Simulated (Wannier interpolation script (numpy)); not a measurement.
# Os: spin Hall effect against filling

Osmium (Os) in the hexagonal space group P6₃/mmc; a = 2.734 Å and c = 4.320 Å. PBE with spin–orbit coupling in Quantum ESPRESSO, Wannier interpolation from 6 × 6 × 3 to 90 × 90 × 45 k-points, with Fermi occupations at 300 K. σ^z_xy is the flow along x of spin along z, driven by a field along y. Values are in (ħ/e) S/cm and double in the other common unit, ħ/2e. Here x lies along a and z along c.

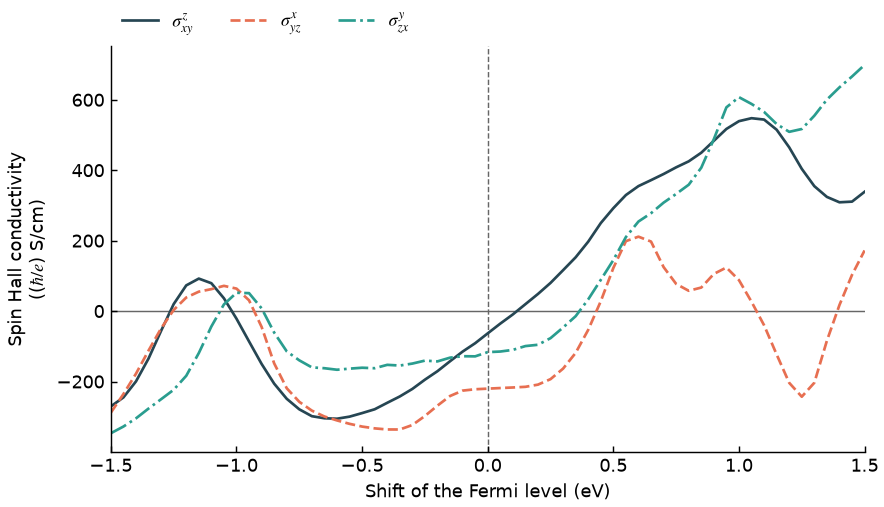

At the Fermi level the component σ^z_xy is −63 (ħ/e) S/cm. A shift by up to 0.1 eV either way takes it anywhere between −115 and −10 (ħ/e) S/cm. σ^z_xy changes sign at about −1.25, −1.00 and +0.10 eV. σ^z_xy lies farthest from zero at +1.05 eV, with 548 (ħ/e) S/cm. Other potentials or Wannier functions can move such values by a tenth or more. The other components shown are σ^x_yz = −220 and σ^y_zx = −117 (ħ/e) S/cm at the Fermi level, so the response depends on how spin and current lie to the crystal axes. The horizontal axis shifts the Fermi level through fixed bands, a rough stand-in for doping or alloying. This is the intrinsic part alone; skew scattering and side jump are left out.

Unless a measurement is named, the values are calculated.

Measured cost of this study's runs, whether or not they are used above (PBE, spin-orbit, Os, 2 atoms, cutoff 857.2 eV), on shared hosts:

| program | run | k-mesh | hardware | wall time |
| --- | --- | --- | --- | --- |
| Quantum ESPRESSO's pw.x | SCF | 9×9×5 | 4 MPI ranks of Arm Neoverse V1 | 34 s |
| Quantum ESPRESSO's pw.x | states at fixed density | 6×6×3 | 4 MPI ranks of Arm Neoverse V1 | 2.2 min |
| Wannier interpolation script | sums over meshes up to 90×90×45 | 6×6×3 | 4 threads of Arm Neoverse V1 | 45 s |

Each time is that of one step. Some steps read the files of earlier runs, which need not all be listed here.
